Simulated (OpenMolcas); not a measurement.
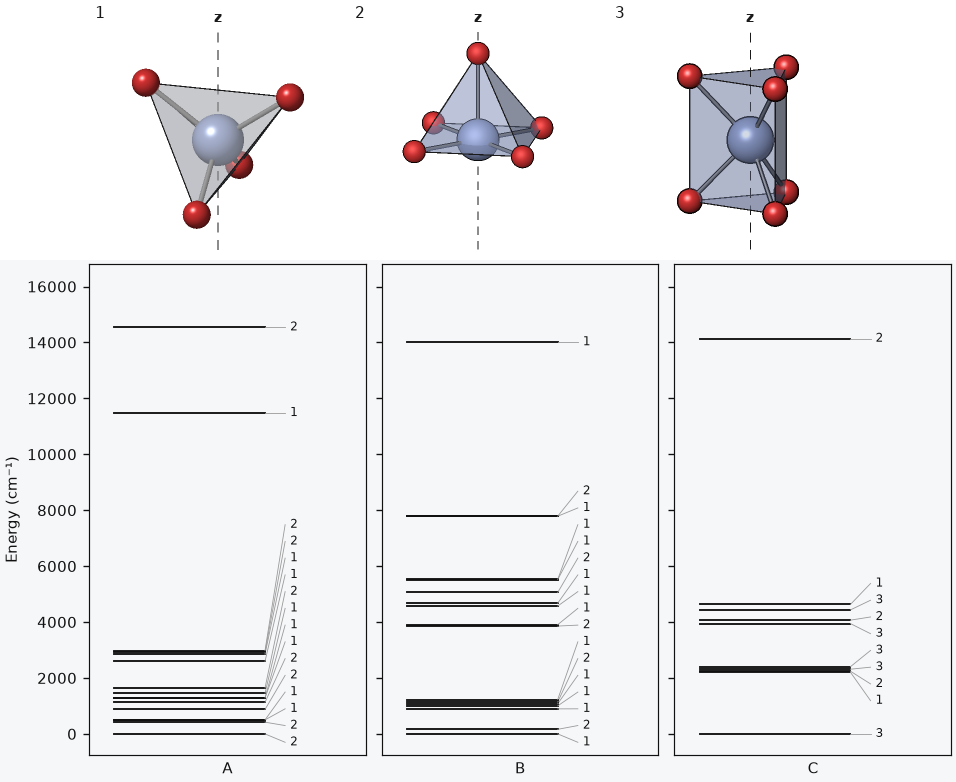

Cr⁴⁺ (3d²) among point charges in three arrangements (top) and its lowest levels in each (bottom, numbers are degeneracies). The calculation used state-averaged SS-CASPT2, IPEA shift 0.25, imaginary shift 0.1 hartree, closed shells 3s 3p correlated, active space 2 electrons in the shell 3d, basis ANO-RCC-VDZP, DKH2 scalar Hamiltonian, spin-orbit coupling by RASSI with atomic mean-field integrals (OpenMolcas).

(1) 4 point charges of −2 e at 1.77 Å, arranged as: tetrahedron (Td)
(2) 5 point charges of −1.5 e at 1.81 Å, arranged as: square pyramid (C4v), axial distortion 1.15
(3) 6 point charges of −1.43 e at 1.84 Å, arranged as: trigonal prism (D3h), axial distortion 0.89

> Match the level schemes to the arrangements.

A is (3). The ground level is E, doubly degenerate, 100 % from states of spin multiplicity 3. Its principal g values are 0.00, 0.00 and 2.27, easy-axis. The next level lies at 419 cm⁻¹ (E). B is (2). The ground level is non-degenerate, 100 % from states of spin multiplicity 3. The next level lies at 164 cm⁻¹. C is (1). The ground level is T₂, 3-fold degenerate, 100 % from states of spin multiplicity 3. The next level lies at 2,210 cm⁻¹ (A₂).

Note: point charges lack covalency, field too small at true ligand charges.

Cost: 3 timed runs behind this needed 1.8 to 3.6 s of wall time each, on one thread (processor not recorded). Launch command: `OMP_NUM_THREADS=1 MOLCAS_MEM=1689 MOLCAS_PROJECT=a pymolcas a.inp > a.log`.
